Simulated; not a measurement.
# WSi$_{2}$: single-point calculation

WSi$_{2}$ (C222, 9 atoms in the cell), computed with DFT, PBEsol, plane waves, PAW, no spin polarisation.

The structure derives from a Materials Project entry. Some settings of this run were made unusual or wrong on purpose.

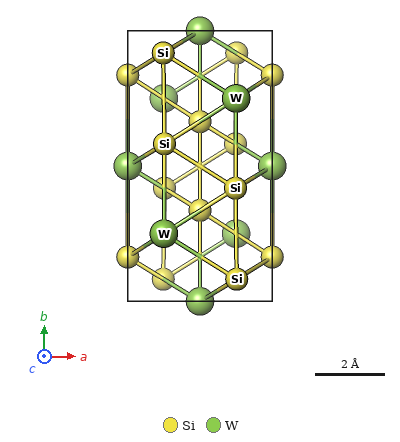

**Figure 1.** The structure (ball-and-stick view of the cell 2 times as large as that of the calculation, set on its symmetry axes, along the c axis).

Input file
```yaml
crystal:
  lattice:
    - [4.2328801066, 0.0, 0.0]
    - [-2.1164400533, 3.963007247, 0.0]
    - [0.0, 0.0, 6.6033074698]
  atoms:
    - { symbol: Si, position: [0.8361793875, 0.6723587749, 0.5] }
    - { symbol: Si, position: [0.1638206125, 0.8361793875, 0.8333333333] }
    - { symbol: Si, position: [0.6723587749, 0.8361793875, 0.1666666667] }
    - { symbol: Si, position: [0.1638206125, 0.3276412251, 0.5] }
    - { symbol: Si, position: [0.8361793875, 0.1638206125, 0.8333333333] }
    - { symbol: Si, position: [0.3276412251, 0.1638206125, 0.1666666667] }
    - { symbol: W, position: [0.0, 0.5, 0.1666666667] }
    - { symbol: W, position: [0.5, 0.5, 0.8333333333] }
    - { symbol: W, position: [0.5, 0.0, 0.5] }
basis:
  ecutwfc: "50 eV"
kpoints:
  mp_grid: { grid: [12, 12, 6] }
hamiltonian:
  xc: pbesol
scf:
  occupations: { method: gaussian, width: 0.15 }
  max_iter: 50
output:
  forces: true
  eigenvalues: true
  stress: true
```

Run on 2 threads of Intel Xeon @ 2.50GHz (Skylake/Cascade Lake), 32 GiB of memory available, shared host.

Run as:
```bash
dft run input.yaml --threads 2 --pin off --max-ram 5120MiB --backend cpu --events-out ev --progress --plain --runs-dir out
```

Output
```
Warning: basis.ecutwfc = 50 eV is below the records' recommended 420 eV, and the density's cutoff is lower with it unless basis.ecutrho_ratio is high enough to keep the records' density cutoff: compare with a run at a higher cutoff
Engine: dft, x86_64-unknown-linux-gnu
Pseudopotentials: kind: paw
Pseudopotential: Si, paw, valence charge 4, recommended cutoff 420 eV (normal), Si.paw
Pseudopotential: W, paw, valence charge 14, recommended cutoff 420 eV (normal), W.paw
Functional definition: PBEsol
  exchange = pbesol_x
  correlation = pbesol_c
Crystal: 9 atoms, lattice volume = 110.770 Å³
Basis set: ecut = 50 eV, 97 PW (Γ), exchange–correlation on 20×24×32 points (8 copies of the dense FFT grid, shifted against one another)
Bands: 42, of which v1, the nominal top of the filled ones, is band 33 counted from 1 (32 counted from 0)
Symmetry: 4 space group operations
Space group: C222 (ITA 21), of the structure as read, at distance tolerance 4.8e-5 Å
k-points: 172 of 864 (time reversal used)
Non-local potential: Si, projectors of the file, l = 0: 2, l = 1: 2, l = 2: 2
Non-local potential: W, projectors of the file, l = 0: 3, l = 1: 2, l = 2: 2, l = 3: 1
PAW form: soft (Blöchl's): semilocal exchange-correlation on the pseudo side does not see the compensation charge
PAW frozen core: Si, regenerated for the run's functional, and the local potential with it (the file was generated under x = pbe(κ = 0.804, μ = 0.2195149727645171), c = pbe(β = 0.06672455060314922))
PAW frozen core: W, regenerated for the run's functional, and the local potential with it (the file was generated under x = pbe(κ = 0.804, μ = 0.2195149727645171), c = pbe(β = 0.06672455060314922))
PAW one-centre angular grid: Si, 110 points (default); XC on 64 Gauss nodes
PAW one-centre angular grid: W, 590 points (default); XC on 64 Gauss nodes
Initial density: superposition of atomic densities (neutral atoms: chi_scale 0, normalization atom), corrected by the library's trained network
Initial wavefunctions: pseudopotential atomic-orbital guess
Functional: x = pbesol(κ = 0.804, μ = 0.12345679012345678), c = pbesol(β = 0.046)
SCF iter   1: F=—  HF=-33973.388107 eV  |F-HF|=—  |Δ(HF+E_count)|=         —  Δρ=5.68e-1  dr2=4.65e2  ethr=1.77e-3  ⟨swp⟩=1.0  Hψ=15326  notcnv=0
preconditioner: auto → Kerker (q_TF=auto, 2.503 Å⁻¹)  [metal: Δε(μ)=0.005 eV  Ē_g=14.020 eV  σ=0.150 eV  W_gap=0.02  n_scr=26 (ndim 8)  ℏωp=27.3 eV  f_vac=0.000  D(μ)=3.34/eV (n_scr^D=22)]
SCF iter   2: F=—  HF=-33793.241013 eV  |F-HF|=—  |Δ(HF+E_count)|=    1.80e2  Δρ=4.00e-1  dr2=2.37e2  ethr=1.77e-3  ⟨swp⟩=3.0  Hψ=16268  notcnv=0  defer=436
SCF iter   3: F=—  HF=-33613.324541 eV  |F-HF|=—  |Δ(HF+E_count)|=    1.80e2  Δρ=5.38e-2  dr2=3.85e0  ethr=1.77e-3  ⟨swp⟩=5.9  Hψ=27676  notcnv=0  defer=420
SCF iter   4: F=—  HF=-33610.567101 eV  |F-HF|=—  |Δ(HF+E_count)|=    2.76e0  Δρ=5.74e-3  dr2=2.01e-2  ethr=1.77e-3  ⟨swp⟩=2.9  Hψ=13280  notcnv=0  defer=418
SCF iter   5: F=—  HF=-33610.559145 eV  |F-HF|=—  |Δ(HF+E_count)|=   7.96e-3  Δρ=1.29e-3  dr2=1.20e-3  ethr=3.04e-5  ⟨swp⟩=2.0  Hψ=8833  notcnv=0  defer=417
SCF iter   6: F=—  HF=-33610.558671 eV  |F-HF|=—  |Δ(HF+E_count)|=   4.74e-4  Δρ=6.98e-5  dr2=2.93e-6  ethr=1.82e-6  ⟨swp⟩=2.3  Hψ=9876  notcnv=0  defer=417
SCF iter   7: F=—  HF=-33610.613377 eV  |F-HF|=—  |Δ(HF+E_count)|=   5.47e-2  Δρ=2.65e-4  dr2=1.17e-4  ethr=1.52e-10  ⟨swp⟩=19.6  Hψ=49869  notcnv=0
SCF iter   8: F=—  HF=-33610.613376 eV  |F-HF|=—  |Δ(HF+E_count)|=   1.03e-6  Δρ=2.61e-4  dr2=1.13e-4  ethr=4.44e-9  ⟨swp⟩=1.0  Hψ=6806  notcnv=0
SCF iter   9: F=—  HF=-33610.613346 eV  |F-HF|=—  |Δ(HF+E_count)|=   2.98e-5  Δρ=2.40e-5  dr2=1.33e-6  ethr=4.44e-9  ⟨swp⟩=3.0  Hψ=14001  notcnv=0
SCF iter  10: F=—  HF=-33610.613348 eV  |F-HF|=—  |Δ(HF+E_count)|=   1.07e-6  Δρ=5.56e-5  dr2=5.32e-6  ethr=2.02e-9  ⟨swp⟩=2.0  Hψ=9269  notcnv=0  recentre
SCF iter  11: F=-33610.613346 eV  HF=-33610.613346 eV  |F-HF|=1.61e-9  |Δ(HF+E_count)|=   1.38e-6  Δρ=9.91e-7  dr2=1.90e-9  ethr=1.52e-10  ⟨swp⟩=5.4  Hψ=30234  notcnv=0
SCF 1 converged in 11 iterations: F = -33610.613346 eV  dr2 = 1.90e-9
  greatest PAW one-centre occupation: 1.010 electrons in one spin orbital (limit 2), on the W atom at site 7 (counted from 0), in its partial waves of l = 1
```

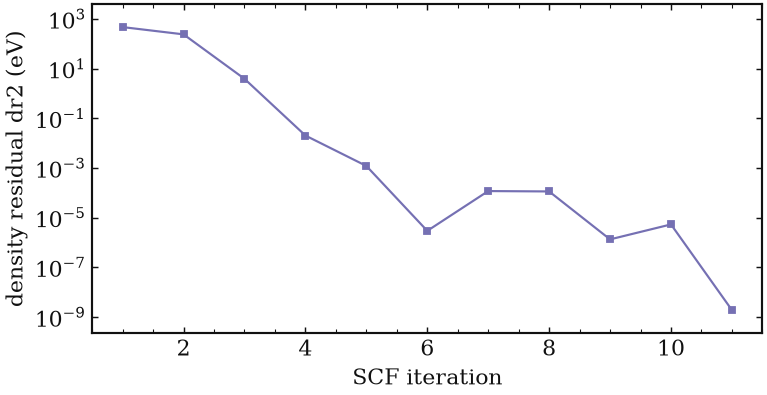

**Figure 2.** Convergence of the self-consistent field: density residual dr2 against the SCF iteration. The residual falls unevenly and jumps up by a factor of two or more 2 times on the way down.

```
SCF converged after 11 iterations
Free energy (F): -33610.613346 eV
Harris-Foulkes:  -33610.613346 eV  (|F-HF|=1.61e-9)
Internal energy: -33610.596475 eV  (E = F + TS)
E sigma→0 (E₀):  -33610.604910 eV
Entropy (-TS):   -0.016871 eV (-1.875 meV/atom)
Fermi energy:    23.533840 eV
--- Per-component energies (eV) ---
  E_band       = -47.508545
  E_kinetic    = 1214.085218
  E_local      = -827.345977  (includes V_loc(G=0)·N_el)
  E_nonlocal   = 138.799756
  E_hartree    = 268.878819
  E_xc         = -1039.885668
  E_vxc        = -928.375102  (∫ρ·V_xc dr)
  E_paw        = -28087.414556  (= ΣΔE_a)
  E_vpaw       = -181.600190  (= ΣTr[D̂ρ^β])
  E_aug_tail   = -0.830013  (compensation charges beyond the density's cutoff)
  E_ewald      = -5277.738796
  E_core_change = 0.854740  (= ΣΔE_core)
  E_smearing   = -0.016871  (= −TS)
  E_closure    = -0.000000  (closes the sum)
  Σ components = -33610.613346   (vs F -33610.613346, Δ=0.00e0)
--- Forces (eV/Å), atoms counted from 1 ---
  atom   1  Si     0.00000000    -2.02772253     0.00000000
  atom   2  Si     1.27566023     0.38607986     0.04139416
  atom   3  Si    -1.27566023     0.38607986    -0.04139416
  atom   4  Si    -0.00000000     2.02772253     0.00000000
  atom   5  Si    -1.27566023    -0.38607986     0.04139416
  atom   6  Si     1.27566023    -0.38607986    -0.04139416
  atom   7  W      0.00000000     0.00000000    -2.57842568
  atom   8  W      0.00000000    -0.00000000     2.57842568
  atom   9  W      0.00000000    -0.00000000     0.00000000
  max |Σ_I F_I| component: 3.37e-16 eV/Å
--- Stress (GPa, compression-positive) ---
    -1103.930670       0.000000       0.000000
        0.000000   -1150.288823      -0.000000
        0.000000      -0.000000   -1168.340175
  P = ⅓ Tr σ = -1140.8532 GPa (-11408.532 kbar)
--- Band table (eV; the first three rows and the last of 172) ---
  k-point 0: bands = ["-90.2163", "-88.7322", "-88.4857", "-21.3274", "-20.3714", "-18.6954", "-17.2955", "-15.8226", "-15.3407", "-14.8335", "-14.3823", "-14.1573", "6.1412", "10.3567", "10.3709", "14.4692", "14.9320", "15.1694", "16.8290", "16.8892", "16.9070", "17.2010", "17.4100", "17.8236", "18.0948", "18.2108", "19.4063", "20.1630", "20.6730", "21.2097", "21.2896", "22.1443", "23.0179", "25.3702", "25.4079", "25.7332", "27.2692", "27.8250", "27.8732", "28.3370", "28.3797", "28.5983"]
  k-point 1: bands = ["-90.1750", "-89.7412", "-88.7133", "-21.4747", "-20.6439", "-19.5990", "-17.3933", "-16.7874", "-16.3824", "-15.2269", "-14.8990", "-14.3404", "6.2619", "9.3323", "11.3218", "14.5391", "15.0029", "15.2931", "16.1764", "16.5915", "16.7273", "16.9914", "17.4577", "17.6706", "18.6129", "18.7964", "19.1933", "19.7611", "20.3281", "20.9313", "21.5361", "22.5987", "23.1613", "23.3132", "25.7079", "26.6130", "26.8239", "27.1972", "27.7602", "27.9025", "28.1933", "28.3185"]
  k-point 2: bands = ["-89.8871", "-89.6346", "-88.1380", "-21.2406", "-19.6229", "-18.0735", "-17.0554", "-16.9606", "-16.3766", "-15.7207", "-14.1143", "-13.5702", "6.6849", "8.3615", "12.1321", "14.8010", "15.1571", "15.2095", "15.8830", "16.2788", "16.3397", "16.6748", "17.7764", "18.1628", "18.8971", "19.0315", "19.3865", "19.4740", "19.7885", "21.4310", "21.8689", "22.4028", "23.4862", "24.0762", "25.7921", "26.1864", "27.0300", "27.3960", "27.5490", "27.6856", "27.8228", "27.9955"]
  k-point 171: bands = ["-88.5722", "-87.0394", "-86.5223", "-19.6824", "-18.4311", "-16.0776", "-14.5168", "-14.2523", "-13.4828", "-13.2366", "-11.6536", "-11.4978", "10.0680", "10.2030", "12.7892", "12.8364", "13.1917", "14.3745", "14.7962", "16.4890", "17.8178", "18.0587", "18.7741", "18.8118", "19.3836", "19.7146", "20.1379", "20.3954", "20.5598", "21.4066", "21.9448", "22.7678", "22.8063", "23.5725", "24.3499", "25.0239", "25.2667", "26.8653", "26.9443", "27.7165", "28.1096", "28.4051"]
```

What the run reported

- outcome: converged
- space group (tolerance 0.01 Å): C222 (21)
- electrons treated: 66
- free energy: −33610.6133 eV
- Fermi energy: 23.534 eV
- gap on the k-point mesh: none (metallic)
- pressure: −1140.85 GPa
- largest force (length of the vector): 2.578 eV/Å
- wall time: 6.5 s (CPU time 13 s)
- peak memory: 0.44 GiB

The input was spoiled on purpose: a cutoff far too low (`basis.ecutwfc`). The plane-wave basis is far from complete, so energies, forces and above all the stress are wrong. The run converged all the same; its numbers are those of the faulty input and shouldn't be used. The program warns: the cutoff is below the recommended one.
